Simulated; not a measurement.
# Single-point calculation of FeCo₃

- system: FeCo₃ (Amm2, 4 atoms in the cell)
- method: DFT, LDA, plane waves, PAW, PAW set soft_1, spin-polarised

The structure derives from a Materials Project entry. Figures and captions count atoms from 1; the log counts them from 0 in places.

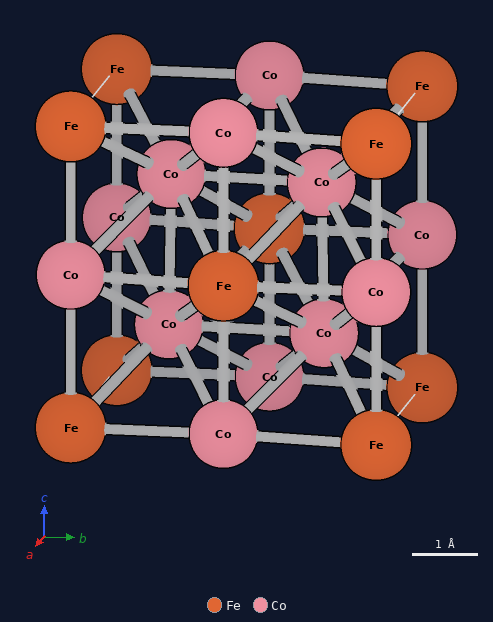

*The structure (ball-and-stick view of the cell 2 times as large as that of the calculation, set on its symmetry axes, seen slightly off an axis). An atom can appear more than once, as a periodic image.*

Near neighbours in the periodic cell (some may lie outside the picture): Fe has 12 Co at 2.39 to 2.47 Å; Co has 8 Co at 2.39 to 2.47 Å and 4 Fe at 2.39 to 2.47 Å.

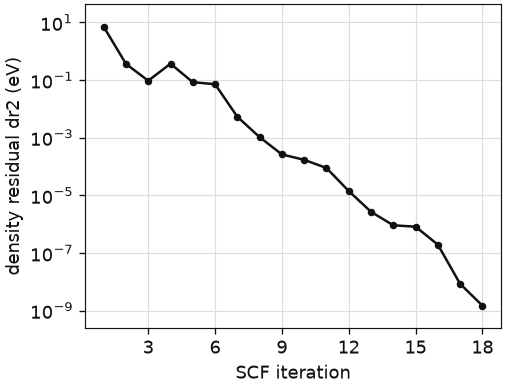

*Convergence of the self-consistent field: density residual dr2 against the SCF iteration.*

The residual comes down, with one marked jump up, by a factor of about 4, at step 4.

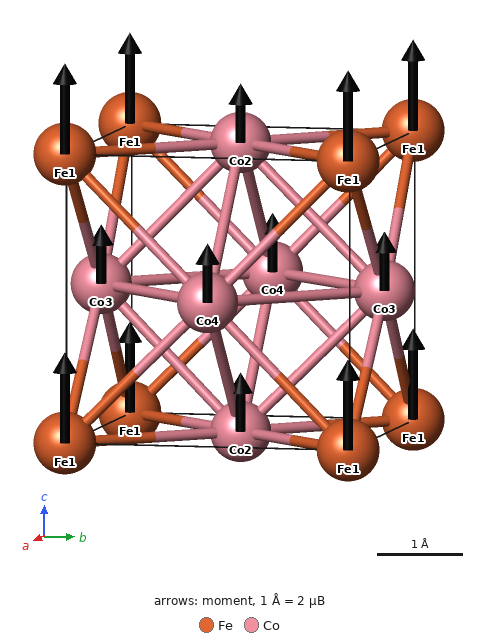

*Magnetic moments of the sites as black arrows (ball-and-stick view of the cell of the calculation, seen slightly off an axis; atoms are numbered from 1 in the order of the input); small moments hardly show. The run is collinear, so the axis drawn is arbitrary.*

Site moments: Fe1 (2.16 μB); all 3 Co atoms (1.41 μB). They are counted near the atoms and needn't add up to the moment of the cell.

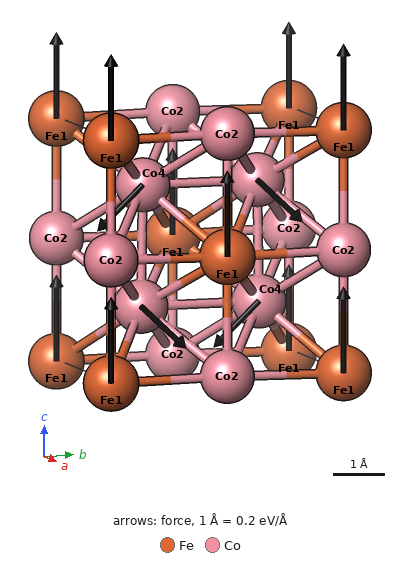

*Forces on the atoms as black arrows (ball-and-stick view of the cell 2 times as large as that of the calculation, set on its symmetry axes, seen slightly off an axis; atoms are numbered from 1 in the order of the input); the smallest are left out.*

The largest act on Fe1 (0.35 eV/Å); Co3, Co4 (0.26 eV/Å). The geometry is not a stationary point of this energy.

The input that produced these results follows, with the program's output.

Input
```yaml
crystal:
  lattice:
    - [3.4353469492, 0.0, 0.0]
    - [0.0, 3.4353469492, 0.0]
    - [0.0, 0.0, 3.4353469492]
  atoms:
    - { symbol: Fe, position: [-0.0076849283, -0.0076849283, 0.0], spin: 2.43 }
    - { symbol: Co, position: [0.4997550425, 0.4997550425, 0.0], spin: 1.61 }
    - { symbol: Co, position: [0.4997550425, 0.0077721407, 0.5], spin: 1.61 }
    - { symbol: Co, position: [0.0077721407, 0.4997550425, 0.5], spin: 1.61 }
kpoints:
  mp_grid: { grid: [12, 12, 12] }
hamiltonian:
  xc: lda
  pseudopotentials: { kind: paw, paw: { folder: soft_1 } }
scf:
  occupations: { method: gaussian, width: 0.15 }
  initial_density: { chi_scale: 0.1 }
output:
  forces: true
  eigenvalues: true
  stress: true
magnetization:
  spin_polarized: true
```

Command:
```bash
dft run input.yaml --threads 4 --pin off --max-ram 8192MiB --backend cpu --events-out ev --progress --plain --runs-dir out
```

The program's output
```
Warning: [file] the record states the generating functional pbe (its physics header spells it `PBE`), which answers neither for hamiltonian.xc's functional nor for the lda family's — results may be inconsistent (PPs are generated against a specific XC)
Warning: [file] the record states the generating functional pbe (its physics header spells it `PBE`), which answers neither for hamiltonian.xc's functional nor for the lda family's — results may be inconsistent (PPs are generated against a specific XC)
Engine: dft, aarch64-unknown-linux-gnu
Pseudopotentials: kind: paw
Pseudopotential: Fe, paw, valence charge 16, recommended cutoff 420 eV (normal), [file]
Pseudopotential: Co, paw, valence charge 17, recommended cutoff 420 eV (normal), [file]
Functional definition: SPW92
  exchange = slater_x
  correlation = pw_c
Crystal: 4 atoms, lattice volume = 40.543 Å³
Basis set: ecut = 420 eV, 751 PW (Γ)
Bands: 45, of which v1, the nominal top of the filled ones, is band 34 counted from 1 (33 counted from 0)
Symmetry: 4 space group operations
Space group: Amm2 (ITA 38), of the structure as read, at distance tolerance 3.4e-5 Å
Magnetic group: BNS 38.187 (UNI 285), of the structure as read, at distance tolerance 3.4e-5 Å
k-points: 301 of 1728 (time reversal used)
Non-local potential: Fe, projectors of the file, l = 0: 3, l = 1: 2, l = 2: 3, l = 3: 1
Non-local potential: Co, projectors of the file, l = 0: 3, l = 1: 2, l = 2: 3, l = 3: 1
PAW form: soft (Blöchl's): semilocal exchange-correlation on the pseudo side does not see the compensation charge
PAW frozen core: Fe, regenerated for the run's functional, and the local potential with it (the file was generated under x = pbe(κ = 0.804, μ = 0.2195149727645171), c = pbe(β = 0.06672455060314922))
PAW frozen core: Co, regenerated for the run's functional, and the local potential with it (the file was generated under x = pbe(κ = 0.804, μ = 0.2195149727645171), c = pbe(β = 0.06672455060314922))
PAW one-centre angular grid: Fe, 590 points (default); XC on 64 Gauss nodes
PAW one-centre angular grid: Co, 590 points (default); XC on 64 Gauss nodes
Initial density: superposition of atomic densities (chi_scale 0.1, normalization cell)
Starting moments: Σ|m| = 7.26 μB on 4 of 4 sites
Initial wavefunctions: pseudopotential atomic-orbital guess
Functional: x = slater, c = lda
SCF iter   1: F=—  HF=-19608.287067 eV  |F-HF|=—  |Δ(HF+E_count)|=         —  Δρ=2.01e-1 (↑2.01e-1 ↓6.68e-2)  dr2=7.05e0  dr2_m=5.80e0  M=3.105 μB ∫|m|=3.198 μB  β_m=0.30  ethr=3.10e-3  ⟨swp⟩=5.5  Hψ=87575  notcnv=0  defer=200
Mixer restart at iter 1: flushing history
preconditioner: auto → Kerker (q_TF=auto, 2.967 Å⁻¹)  [metal: Δε(μ)=0.000 eV  Ē_g=8.542 eV  σ=0.150 eV  W_gap=0.00  n_scr=18 (ndim 8)  ℏωp=34.5 eV  f_vac=0.000  D(μ)=7.56/eV (n_scr^D=146)]
spin=Collinear: Kerker preconditioning applied to the charge; magnetization (m = ρ↑ − ρ↓) channel mixes plain (no charge-response kernel on spin).
SCF iter   2: F=—  HF=-19604.702597 eV  |F-HF|=—  |Δ(HF+E_count)|=    3.58e0  Δρ=2.48e-2 (↑1.87e-2 ↓2.48e-2)  dr2=3.62e-1  dr2_m=6.45e-2  M=5.373 μB ∫|m|=5.503 μB  β_m=0.30  ethr=3.10e-3  ⟨swp⟩=3.0  Hψ=49342  notcnv=0  defer=2116
SCF iter   3: F=—  HF=-19605.800891 eV  |F-HF|=—  |Δ(HF+E_count)|=    1.10e0  Δρ=4.44e-2 (↑4.44e-2 ↓3.05e-2)  dr2=9.42e-2  dr2_m=4.73e-1  M=6.150 μB ∫|m|=6.312 μB  β_m=0.47  ethr=5.40e-4  ⟨swp⟩=1.9  Hψ=32761  notcnv=0  defer=2266
SCF iter   4: F=—  HF=-19607.406534 eV  |F-HF|=—  |Δ(HF+E_count)|=    1.61e0  Δρ=4.45e-2 (↑4.45e-2 ↓1.34e-2)  dr2=3.67e-1  dr2_m=2.31e-1  M=6.490 μB ∫|m|=6.705 μB  β_m=0.54  ethr=1.41e-4  ⟨swp⟩=2.5  Hψ=44191  notcnv=0  defer=2278
SCF iter   5: F=—  HF=-19608.043702 eV  |F-HF|=—  |Δ(HF+E_count)|=   6.37e-1  Δρ=1.66e-2 (↑1.66e-2 ↓2.72e-3)  dr2=8.36e-2  dr2_m=2.21e-2  M=6.474 μB ∫|m|=6.726 μB  β_m=0.71  ethr=1.41e-4  ⟨swp⟩=2.6  Hψ=52336  notcnv=0  defer=2283
SCF iter   6: F=—  HF=-19608.108753 eV  |F-HF|=—  |Δ(HF+E_count)|=   6.51e-2  Δρ=1.48e-2 (↑1.48e-2 ↓3.76e-3)  dr2=7.15e-2  dr2_m=1.69e-2  M=6.362 μB ∫|m|=6.619 μB  β_m=0.81  ethr=1.25e-4  ⟨swp⟩=2.0  Hψ=35807  notcnv=0  defer=2311
SCF iter   7: F=—  HF=-19608.154317 eV  |F-HF|=—  |Δ(HF+E_count)|=   4.56e-2  Δρ=7.45e-3 (↑7.45e-3 ↓3.80e-3)  dr2=5.30e-3  dr2_m=1.12e-2  M=6.296 μB ∫|m|=6.564 μB  β_m=0.75  ethr=1.07e-4  ⟨swp⟩=2.0  Hψ=40126  notcnv=0  defer=2317
SCF iter   8: F=—  HF=-19608.153022 eV  |F-HF|=—  |Δ(HF+E_count)|=   1.29e-3  Δρ=4.21e-3 (↑4.21e-3 ↓3.02e-3)  dr2=1.04e-3  dr2_m=4.69e-3  M=6.282 μB ∫|m|=6.551 μB  β_m=0.87  ethr=7.91e-6  ⟨swp⟩=1.9  Hψ=32873  notcnv=0  defer=2321
SCF iter   9: F=—  HF=-19608.153385 eV  |F-HF|=—  |Δ(HF+E_count)|=   3.63e-4  Δρ=1.63e-3 (↑1.63e-3 ↓1.14e-3)  dr2=2.62e-4  dr2_m=6.70e-4  M=6.287 μB ∫|m|=6.559 μB  β_m=0.94  ethr=1.55e-6  ⟨swp⟩=2.0  Hψ=33177  notcnv=0  defer=2321
SCF iter  10: F=—  HF=-19608.153411 eV  |F-HF|=—  |Δ(HF+E_count)|=   2.52e-5  Δρ=3.89e-4 (↑3.89e-4 ↓3.61e-4)  dr2=1.70e-4  dr2_m=1.13e-6  M=6.269 μB ∫|m|=6.542 μB  β_m=0.79  ethr=3.91e-7  ⟨swp⟩=2.0  Hψ=41037  notcnv=0  defer=2321
SCF iter  11: F=—  HF=-19608.153400 eV  |F-HF|=—  |Δ(HF+E_count)|=   1.09e-5  Δρ=3.68e-4 (↑3.68e-4 ↓2.40e-4)  dr2=8.85e-5  dr2_m=7.86e-6  M=6.275 μB ∫|m|=6.548 μB  β_m=0.60  ethr=2.53e-7  ⟨swp⟩=2.0  Hψ=35551  notcnv=0  defer=2321
SCF iter  12: F=—  HF=-19608.153395 eV  |F-HF|=—  |Δ(HF+E_count)|=   4.47e-6  Δρ=1.13e-4 (↑1.13e-4 ↓9.89e-5)  dr2=1.41e-5  dr2_m=6.69e-7  M=6.277 μB ∫|m|=6.550 μB  β_m=0.80  ethr=1.32e-7  ⟨swp⟩=2.2  Hψ=33884  notcnv=0  defer=2321
SCF iter  13: F=—  HF=-19608.153404 eV  |F-HF|=—  |Δ(HF+E_count)|=   8.61e-6  Δρ=1.31e-4 (↑1.31e-4 ↓3.77e-5)  dr2=2.67e-6  dr2_m=2.42e-6  M=6.278 μB ∫|m|=6.551 μB  β_m=0.90  ethr=2.10e-8  ⟨swp⟩=1.6  Hψ=31195  notcnv=0  defer=2321
SCF iter  14: F=—  HF=-19608.153404 eV  |F-HF|=—  |Δ(HF+E_count)|=   3.89e-7  Δρ=4.46e-5 (↑1.43e-5 ↓4.46e-5)  dr2=9.11e-7  dr2_m=9.49e-8  M=6.279 μB ∫|m|=6.552 μB  β_m=0.95  ethr=3.98e-9  ⟨swp⟩=2.0  Hψ=36303  notcnv=0  defer=2321
SCF iter  15: F=—  HF=-19608.153404 eV  |F-HF|=—  |Δ(HF+E_count)|=   1.15e-8  Δρ=2.65e-5 (↑2.65e-5 ↓2.39e-5)  dr2=8.15e-7  dr2_m=2.93e-8  M=6.279 μB ∫|m|=6.552 μB  β_m=0.74  ethr=1.36e-9  ⟨swp⟩=2.0  Hψ=38519  notcnv=0  defer=2321
SCF iter  16: F=—  HF=-19608.153404 eV  |F-HF|=—  |Δ(HF+E_count)|=   1.28e-8  Δρ=1.47e-5 (↑1.47e-5 ↓1.15e-5)  dr2=1.94e-7  dr2_m=1.52e-8  M=6.279 μB ∫|m|=6.552 μB  β_m=0.85  ethr=1.22e-9  ⟨swp⟩=1.1  Hψ=27157  notcnv=0  defer=2321
SCF iter  17: F=—  HF=-19608.153404 eV  |F-HF|=—  |Δ(HF+E_count)|=   2.11e-9  Δρ=2.83e-6 (↑2.83e-6 ↓2.51e-6)  dr2=8.47e-9  dr2_m=5.98e-10  M=6.280 μB ∫|m|=6.552 μB  β_m=0.50  ethr=2.89e-10  ⟨swp⟩=1.7  Hψ=31367  notcnv=0  defer=2321
SCF iter  18: F=-19608.153404 eV  HF=-19608.153404 eV  |F-HF|=1.41e-9  |Δ(HF+E_count)|=  2.07e-10  Δρ=1.45e-6 (↑5.16e-7 ↓1.45e-6)  dr2=1.49e-9  dr2_m=8.51e-11  M=6.280 μB ∫|m|=6.552 μB  ethr=1.26e-11  ⟨swp⟩=7.0  Hψ=105291  notcnv=0
SCF 1 converged in 18 iterations: F = -19608.153404 eV  dr2 = 1.49e-9
  greatest PAW one-centre occupation: 1.002 electrons in one spin orbital (limit 2), on the Co atom at site 1 (counted from 0), in its partial waves of l = 1
SCF converged after 18 iterations
Magnetization: 6.2796 μB (36.6398 up, 30.3602 down)
Absolute magnetization: 6.5569 μB (∫|ρ↑−ρ↓|, with the PAW one-centre terms)
Spin contamination: 0.0653 ħ² per cell (⟨S²⟩ above its minimum at these occupations)
Per-site moments (μB) at R_I (Å): [(2.1599783815449367, 0.9871172055412873), (1.4044382925004206, 0.9871172055412873), (1.406086503090696, 0.98596061070501), (1.4060865030906964, 0.98596061070501)]
Free energy (F): -19608.153404 eV
Harris-Foulkes:  -19608.153404 eV  (|F-HF|=1.41e-9)
Internal energy: -19608.079209 eV  (E = F + TS)
E sigma→0 (E₀):  -19608.116307 eV
Entropy (-TS):   -0.074195 eV (-18.549 meV/atom)
Fermi energy:    20.011747 eV
--- Per-component energies (eV) ---
  E_band       = -840.790222
  E_kinetic    = 1215.320537
  E_local      = -9653.447883  (includes V_loc(G=0)·N_el)
  E_nonlocal   = 1608.327084
  E_hartree    = 4239.012816
  E_xc         = -389.432244
  E_vxc        = -503.170989  (∫ρ·V_xc dr)
  E_paw        = -5843.471698  (= ΣΔE_a)
  E_vpaw       = -1985.844711  (= ΣTr[D̂ρ^β])
  E_aug_tail   = -0.001018  (compensation charges beyond the density's cutoff)
  E_ewald      = -10786.043094
  E_core_change = 1.656290  (= ΣΔE_core)
  E_smearing   = -0.074195  (= −TS)
  E_closure    = -0.000000  (closes the sum)
  Σ components = -19608.153404   (vs F -19608.153404, Δ=0.00e0)
--- Forces (eV/Å), atoms counted from 1 ---
  atom   1  Fe     0.24543224     0.24543224     0.00000000
  atom   2  Co     0.00793744     0.00793744     0.00000000
  atom   3  Co     0.00892736    -0.26229626     0.00000000
  atom   4  Co    -0.26229626     0.00892736     0.00000000
  max |Σ_I F_I| component: 7.82e-7 eV/Å
--- Stress (GPa, compression-positive) ---
       -0.610350      -0.035577       0.000000
       -0.035577      -0.610350       0.000000
        0.000000       0.000000      -0.585600
  P = ⅓ Tr σ = -0.6021 GPa (-6.021 kbar)
--- Band table (eV; the first three rows and the last of 602) ---
  k-point 0 ↑: bands = ["-75.0080", "-74.9307", "-74.9294", "-67.3268", "-38.7998", "-38.7975", "-38.7972", "-38.6041", "-38.6032", "-38.6006", "-38.5153", "-38.5127", "-38.5125", "-33.7614", "-33.7613", "-33.7604", "10.6471", "14.4356", "14.4370", "14.6039", "15.1950", "15.1988", "15.1995", "17.4817", "17.4851", "17.4916", "18.7817", "18.7879", "19.6374", "19.7527", "19.7663", "19.9822", "19.9829", "19.9860", "20.2196", "20.2311", "20.2325", "22.7440", "22.7548", "22.7637", "30.6053", "30.6151", "30.7727", "35.4510", "35.4513"]
  k-point 1 ↑: bands = ["-75.0069", "-74.9307", "-74.9305", "-67.3268", "-38.7971", "-38.7944", "-38.7927", "-38.6049", "-38.6046", "-38.6002", "-38.5183", "-38.5165", "-38.5144", "-33.7617", "-33.7616", "-33.7614", "10.7452", "14.4709", "14.4915", "14.6491", "15.2246", "15.2406", "15.2450", "17.4376", "17.5182", "17.5249", "18.7408", "18.8029", "19.5921", "19.6766", "19.6858", "19.7839", "19.8127", "19.9817", "20.0828", "20.0970", "20.2323", "22.2884", "23.1272", "23.1344", "30.6165", "30.7094", "31.2711", "35.1132", "35.1230"]
  k-point 2 ↑: bands = ["-75.0034", "-74.9339", "-74.9306", "-67.3269", "-38.7892", "-38.7863", "-38.7788", "-38.6078", "-38.6075", "-38.6001", "-38.5324", "-38.5220", "-38.5197", "-33.7639", "-33.7623", "-33.7622", "11.0358", "14.5452", "14.6516", "14.7907", "15.3247", "15.3642", "15.3708", "17.3094", "17.6170", "17.6241", "18.6233", "18.8469", "19.1330", "19.1416", "19.4644", "19.5761", "19.6858", "19.8776", "19.8796", "19.9899", "20.2335", "21.2313", "23.9737", "23.9786", "30.6526", "30.7370", "32.7213", "34.0669", "34.0715"]
  k-point 300 ↓: bands = ["-73.2877", "-73.2871", "-73.2871", "-64.8671", "-37.2728", "-37.1787", "-37.1779", "-37.1774", "-36.9096", "-36.9084", "-36.9082", "-36.8815", "-36.8815", "-31.3873", "-31.3863", "-31.3860", "15.4501", "15.4528", "15.4541", "15.5526", "18.6911", "18.6966", "18.6978", "18.8313", "18.8352", "18.8399", "18.9946", "18.9990", "19.8841", "20.0257", "20.0295", "20.0306", "21.2726", "21.2734", "21.2748", "21.6847", "21.6882", "21.6910", "21.7412", "21.7480", "28.1207", "28.1248", "28.1260", "28.4121", "41.9231"]
```

Key numbers

```json
{"quantity": "outcome", "value": "converged"}
{"quantity": "space group (tolerance 0.01 Å)", "value": "Amm2 (38)"}
{"quantity": "electrons treated", "value": "67"}
{"quantity": "free energy", "value": "−19608.1534 eV"}
{"quantity": "Fermi energy", "value": "20.012 eV"}
{"quantity": "gap on the k-point mesh", "value": "none (metallic)"}
{"quantity": "net moment of the cell", "value": "6.28 μB"}
{"quantity": "integrated absolute moment", "value": "6.56 μB"}
{"quantity": "pressure", "value": "−0.60 GPa"}
{"quantity": "largest force (length of the vector)", "value": "0.347 eV/Å"}
{"quantity": "hardware", "value": "4 threads of Arm Neoverse N1, 98 GiB of memory available, shared host"}
{"quantity": "wall time", "value": "1.7 min (CPU time 6.6 min)"}
{"quantity": "peak memory", "value": "1.1 GiB"}
```

Notes

Settings chosen away from the usual ones: scf.initial_density.chi_scale set to 0.1; basis.ecutwfc removed. The electronic state found may not be the lowest one. The program warns: the PAW datasets were made with another functional.
